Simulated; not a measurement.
# C₂H₆BCl₃S: one molecule under many settings, part 2 of 2

Gaussian basis; the settings change from run to run.

## (7) CAM-B3LYP/cc-pVTZ-DK

Set apart from the defaults: unrestricted orbitals, D3(BJ) dispersion.

in.yaml

```yaml
crystal:
  periodic: [false, false, false]
  atoms:
    - {symbol: C, position_ang: [-0.939763, -0.453508, 1.282565]}
    - {symbol: S, position_ang: [0.524637, 0.309744, 0.597061]}
    - {symbol: C, position_ang: [1.235859, -1.056500, -0.310946]}
    - {symbol: B, position_ang: [-0.201606, 1.491620, -0.841753]}
    - {symbol: Cl, position_ang: [1.298940, 2.099214, -1.672718]}
    - {symbol: Cl, position_ang: [-1.107560, 2.765762, 0.089440]}
    - {symbol: Cl, position_ang: [-1.273084, 0.493345, -1.927413]}
    - {symbol: H, position_ang: [-1.534355, -0.890335, 0.480701]}
    - {symbol: H, position_ang: [-1.502458, 0.337998, 1.775364]}
    - {symbol: H, position_ang: [-0.635899, -1.205036, 2.010231]}
    - {symbol: H, position_ang: [2.089845, -0.657598, -0.856426]}
    - {symbol: H, position_ang: [1.566004, -1.814963, 0.397833]}
    - {symbol: H, position_ang: [0.500040, -1.454542, -1.009137]}
basis:
  gaussian: {orbitals: cc-pVTZ-DK}
magnetization: {spin_polarized: true, initial_magnetization: 0}
hamiltonian: {xc: {name: CAM-B3LYP}, dispersion: d3bj}
```

On the command line:

```bash
$ dft run in.yaml --threads 4 --pin off --events-out ev --progress --plain --max-ram 11315MiB
```

What it wrote, cut to the lines that bear on the results:

```text
Functional definition: CAM-B3LYP
  name "CAM-B3LYP"
  cite "Yanai, Tew & Handy, Chem. Phys. Lett. 393, 51 (2004) doi:10.1016/j.cplett.2004.06.011"
  cite "Iikura, Tsuneda, Yanai & Hirao, J. Chem. Phys. 115, 3540 (2001) doi:10.1063/1.1383587"
  cite "Becke, Phys. Rev. A 38, 3098 (1988) doi:10.1103/PhysRevA.38.3098"
  cite "Lee, Yang & Parr, Phys. Rev. B 37, 785 (1988) doi:10.1103/PhysRevB.37.785"
  cite "Vosko, Wilk & Nusair, Can. J. Phys. 58, 1200 (1980) doi:10.1139/p80-159"
[...]
  # Exact exchange under (alpha + beta erf(omega r))/r, Becke's under what is left of 1/r.
[...]
2059 factors; their error is unknown
433 factors; integrals over basis functions are off by at most 9.0e-6 eV
[...]
mean field -51404.76596400 eV, -1889.0903057753 hartree, gradient 2.1e-5 eV, S^2 0.000000; 0 other end points of the search recorded, 0 dependent functions left out
reference -51404.76611321 eV, -1889.0903112585 hartree; 45, 45 occupied and 265, 265 virtual orbitals, 2059 factors
Total energy: -51405.20163402 eV, -1889.1063163533 hartree
Relativity: scalar
```

Wall time 17 s (4 threads of Intel Xeon Platinum 8259CL at 2.50GHz, shared host); peak memory 2.2 GiB.

⟨S²⟩ 0.000.

## (8) BHLYP/cc-pVDZ

This run has a grid of angular degree 23, D3(BJ) dispersion, high accuracy.

Edit in.yaml of step 7 so:

```diff
@@ -17,4 +17,4 @@
 basis:
-  gaussian: {orbitals: cc-pVTZ-DK}
-magnetization: {spin_polarized: true, initial_magnetization: 0}
-hamiltonian: {xc: {name: CAM-B3LYP}, dispersion: d3bj}
+  gaussian: {orbitals: cc-pVDZ, final_grid: {core_spheres: 8, valence_spheres: 7, degree: 23}}
+hamiltonian: {xc: {name: BHLYP}, dispersion: d3bj}
+accuracy: high
```

The command is unchanged.

What it wrote:

```text
Functional definition: BHLYP
  name "BHLYP"
  cite "Becke, J. Chem. Phys. 98, 1372 (1993) doi:10.1063/1.464304"
  cite "Becke, Phys. Rev. A 38, 3098 (1988) doi:10.1103/PhysRevA.38.3098"
  cite "Lee, Yang & Parr, Phys. Rev. B 37, 785 (1988) doi:10.1103/PhysRevB.37.785"
  parameter a = 0.5
  exchange = (1 - a)*b88_x + a*exact_x
  correlation = lyp_c
3510 factors; integrals over basis functions are off by at most 7.0e-9 eV
mean field evaluation 1: about -51249.9883 eV, gradient 3.6e1 eV
mean field evaluation 2: about -51251.1587 eV, gradient 2.9e1 eV
mean field evaluation 4: about -51253.2208 eV, gradient 1.5e0 eV
mean field evaluation 8: about -51253.9543 eV, gradient 1.9e-1 eV
mean field evaluation 16: about -51253.9545 eV, gradient 2.4e-5 eV
mean field -51253.95446352 eV, -1883.5480853562 hartree, gradient 5.9e-8 eV, S^2 0.000000; 0 other end points of the search recorded, 0 dependent functions left out
reference -51253.95449633 eV, -1883.5480865620 hartree; 45, 45 occupied and 99, 99 virtual orbitals, 3510 factors
Total energy: -51254.68565489 eV, -1883.5749561434 hartree
```

Run time: 5.5 s. Hardware: 4 threads of Intel Xeon Platinum 8259CL at 2.50GHz, shared host; peak memory 0.89 GiB.

## (9) PBEsol/def2-TZVP

Options: D4 dispersion.

Edit in.yaml of step 8 so:

```diff
@@ -17,4 +17,4 @@
 basis:
-  gaussian: {orbitals: cc-pVDZ, final_grid: {core_spheres: 8, valence_spheres: 7, degree: 23}}
-hamiltonian: {xc: {name: BHLYP}, dispersion: d3bj}
-accuracy: high
+  gaussian: {orbitals: def2-TZVP}
+hamiltonian: {xc: {name: PBEsol}, dispersion: d4}
+output: {forces: true}
```

Launched as before.

What it wrote, cut to the lines that bear on the results:

```text
Functional definition: PBEsol
  name "PBEsol"
  cite "Perdew et al., Phys. Rev. Lett. 100, 136406 (2008) doi:10.1103/PhysRevLett.100.136406"
  cite "Perdew, Burke & Ernzerhof, Phys. Rev. Lett. 77, 3865 (1996) doi:10.1103/PhysRevLett.77.3865"
  parent pbesol
[...]
1822 factors; their error is unknown
[...]
mean field -51147.84636344 eV, -1879.6486846011 hartree, gradient 1.6e-5 eV, S^2 0.000000; 0 other end points of the search recorded, 0 dependent functions left out
[...]
reference -51147.84640833 eV, -1879.6486862506 hartree; 45, 45 occupied and 232, 232 virtual orbitals, 1822 factors
Total energy: -51148.02328990 eV, -1879.6551865286 hartree
Atom 0 at    -0.939763    -0.453508     1.282565 Å, force     0.229247     0.060754    -0.096108 eV/Å
Atom 1 at     0.524637     0.309744     0.597061 Å, force     0.071522     0.167434     0.034308 eV/Å
[...]
Atom 3 at    -0.201606     1.491620    -0.841753 Å, force    -0.024210    -0.014615    -0.027497 eV/Å
Atom 4 at     1.298940     2.099214    -1.672718 Å, force     0.059186    -0.010434     0.005803 eV/Å
Atom 5 at    -1.107560     2.765762     0.089440 Å, force    -0.012455     0.009457     0.058321 eV/Å
Atom 6 at    -1.273084     0.493345    -1.927413 Å, force    -0.026872    -0.064999    -0.012030 eV/Å
Atom 7 at    -1.534355    -0.890335     0.480701 Å, force    -0.205016    -0.135849    -0.302637 eV/Å
Atom 8 at    -1.502458     0.337998     1.775364 Å, force    -0.178708     0.276244     0.152082 eV/Å
Atom 9 at    -0.635899    -1.205036     2.010231 Å, force     0.095079    -0.237455     0.236089 eV/Å
Atom 10 at     2.089845    -0.657598    -0.856426 Å, force     0.275792     0.150311    -0.180933 eV/Å
Atom 11 at     1.566004    -1.814963     0.397833 Å, force     0.110097    -0.241453     0.225121 eV/Å
Atom 12 at     0.500040    -1.454542    -1.009137 Å, force    -0.272378    -0.117301    -0.253250 eV/Å
Dipole moment:     0.207464    -1.028449     0.672446 e Å
```

Wall time 4 s (4 threads of Intel Xeon Platinum 8259CL at 2.50GHz, shared host); peak memory 0.52 GiB.

Largest force 0.390 eV/Å, dipole 5.99 D.

## (10) wB97X/def2-TZVPD

This run has density fitting with def2-universal-jkfit, the search for lower states set to off.

Edit in.yaml of step 9 so:

```diff
@@ -17,4 +17,5 @@
 basis:
-  gaussian: {orbitals: def2-TZVP}
-hamiltonian: {xc: {name: PBEsol}, dispersion: d4}
+  gaussian: {orbitals: def2-TZVPD, fitting: {mean_field: def2-universal-jkfit}}
+hamiltonian: {xc: {name: wB97X}}
+scf: {lower_state_search: off}
 output: {forces: true}
```

Launched as before.

What it wrote, cut to the lines that bear on the results:

```text
Functional definition: wB97X
  name "wB97X"
  cite "Chai & Head-Gordon, J. Chem. Phys. 128, 084106 (2008) doi:10.1063/1.2834918"
  cite "Becke, J. Chem. Phys. 107, 8554 (1997) doi:10.1063/1.475007"
[...]
  # The coefficients of nought are those of the uniform gas.
[...]
      + exact_x_lr(omega)
[...]
      + integral(e_c_pw_opposite_spin*poly(b97_u_opposite, 1, cos1, cos2, cos3, cos4))
[...]
845 factors; integrals over basis functions are off by at most 3.3e-1 eV
845 factors; integrals over basis functions are off by at most 7.2e-5 eV
[...]
mean field -51257.15780566 eV, -1883.6658060087 hartree, gradient 3.1e-6 eV, S^2 0.000000; 0 other end points of the search recorded, 0 dependent functions left out
[...]
reference -51257.15773999 eV, -1883.6658035954 hartree; 45, 45 occupied and 304, 304 virtual orbitals, 845 factors
Total energy: -51257.15773999 eV, -1883.6658035954 hartree
[...]
Atom 5 at    -1.107560     2.765762     0.089440 Å, force    -0.061204     0.086542     0.017884 eV/Å
Atom 6 at    -1.273084     0.493345    -1.927413 Å, force    -0.053718    -0.024261    -0.064108 eV/Å
Atom 7 at    -1.534355    -0.890335     0.480701 Å, force     0.011293    -0.003266     0.030744 eV/Å
Atom 8 at    -1.502458     0.337998     1.775364 Å, force    -0.004574    -0.031148     0.002130 eV/Å
Atom 9 at    -0.635899    -1.205036     2.010231 Å, force    -0.018471     0.019989    -0.022155 eV/Å
Atom 10 at     2.089845    -0.657598    -0.856426 Å, force    -0.007597    -0.030306     0.004470 eV/Å
Atom 11 at     1.566004    -1.814963     0.397833 Å, force    -0.008893     0.017375    -0.029274 eV/Å
Atom 12 at     0.500040    -1.454542    -1.009137 Å, force     0.024089    -0.006802     0.021351 eV/Å
Dipole moment:     0.218337    -1.083858     0.708260 e Å
Checks for a lower state left out: stability, starts, cluster_reference, orbital_swaps, neighbouring_geometries, increment
```

Run time: 12 s. Hardware: 4 threads of Intel Xeon Platinum 8259CL at 2.50GHz, shared host; peak memory 1.4 GiB.

Largest force 0.124 eV/Å, dipole 6.31 D.

## (11) All runs side by side

| level | charge | multiplicity | geometry | functions | energy (eV) | time |
| --- | --- | --- | --- | --- | --- | --- |
| r2SCANh/def2-TZVPD | 0 | 3 | relaxed | 349 | -51246.617 | 6.8 min |
| B2PLYP/def2-mTZVPP | 0 | 1 | shaken | 195 | -51229.346 | 17 s |
| r2SCAN0/ANO-RCC-VTZP | 0 | 3 | relaxed | 310 | -51393.337 | 5.9 min |
| PBEsol/cc-pVDZ | 0 | 1 | scaled | 144 | -51145.306 | 1.9 s |
| r2SCAN50/cc-pVTZ | 0 | 1 | shaken | 310 | -51252.668 | 15 s |
| CAM-B3LYP/cc-pVTZ-DK | 0 | 1 | relaxed | 310 | -51405.202 | 17 s |
| BHLYP/cc-pVDZ | 0 | 1 | relaxed | 144 | -51254.686 | 5.5 s |
| PBEsol/def2-TZVP | 0 | 1 | relaxed | 277 | -51148.023 | 4 s |
| wB97X/def2-TZVPD | 0 | 1 | relaxed | 349 | -51257.158 | 12 s |

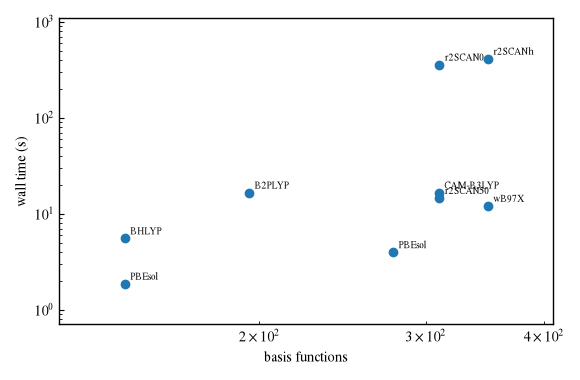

Wall time against the number of basis functions (shared host).

## (12) Results

This closing draws on all 2 parts.

| quantity | value |
| --- | --- |
| runs | 9 |
| quickest | PBEsol/cc-pVDZ, 1.9 s |
| slowest | r2SCANh/def2-TZVPD, 6.8 min |
| spread of total energies, same state and geometry | 257.2 eV |
| dipole, same state and geometry | 5.99 to 6.31 D |

In words: Run time spans a factor of 220, from PBEsol/cc-pVDZ to r2SCANh/def2-TZVPD. The jobs differ in tasks and options as well as level. Total energies at one charge and spin differ by 257 eV between levels, so only differences within one level mean anything. Some of these runs are scalar-relativistic and others not, which shifts the totals of all-electron atoms past neon by eV; core potentials, where a basis has them, take the core out of the total altogether. At the PBE0-D4/def2-TZVP geometry and in the same state, runs without warnings or point charges leave forces up to 0.39 eV/Å (PBEsol/def2-TZVP), against 3.4 eV/Å where the atoms were moved.
